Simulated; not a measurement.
System: a (111) slab cut from CoO (Fm-3m), unrelaxed, of composition Co$_{5}$O$_{6}$ (not the bulk's), ended by O planes, 11 atoms in the cell.

```
O Co
1.0
     2.94645    0.00000    0.00000
    -1.47323    2.55170    0.00000
     0.00000    0.00000   27.02884
O Co
6 5
Direct
  0.33333 0.66667 0.27748
  0.00000 0.00000 0.36649
  0.66667 0.33333 0.45550
  0.33333 0.66667 0.54450
  0.00000 0.00000 0.63351
  0.66667 0.33333 0.72252
  0.66667 0.33333 0.32199
  0.33333 0.66667 0.41099
  0.00000 0.00000 0.50000
  0.66667 0.33333 0.58901
  0.33333 0.66667 0.67801
```

Computed with an electronic-structure code: DFT PBEsol, scalar-relativistic, plane waves, PAW, spin-polarised, 12×12×1 k mesh, 420 eV cutoff, Gaussian smearing of 0.1 eV.

What does the potential across the slab give for the work function?

The work function is 7.89 eV, the same on both faces. The two vacuum levels agree, so the slab has no net dipole along its normal. The outermost atoms are 12.0 Å apart, which leaves 15.0 Å of vacuum in a cell 27.0 Å high.

The run may have settled in a state above the lowest, so this need not be the ground state. The atoms aren't at rest in this cell (largest force 4.8 eV/Å), so the relaxed material can differ.

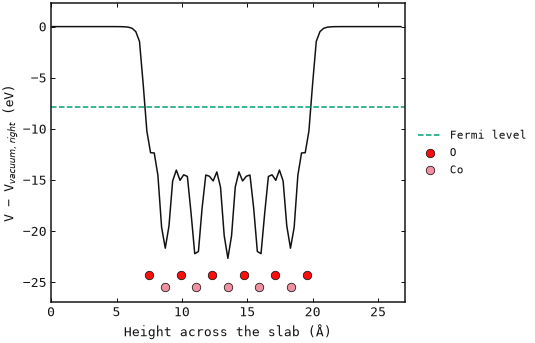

Plane-averaged electrostatic potential energy of an electron across the slab; circles at the bottom mark the heights of the atoms.

Time and hardware: the PBEsol single point behind this (11 atoms in its input) needed 6.3 min of wall time on one thread of Arm Neoverse V1, with a peak memory of 0.78 GiB. Launch command: `dft run input.yaml --threads 1 --pin off --max-ram 2560MiB --backend cpu --events-out ev --progress --plain --runs-dir out`. The host was shared with other jobs. The program was a development build.
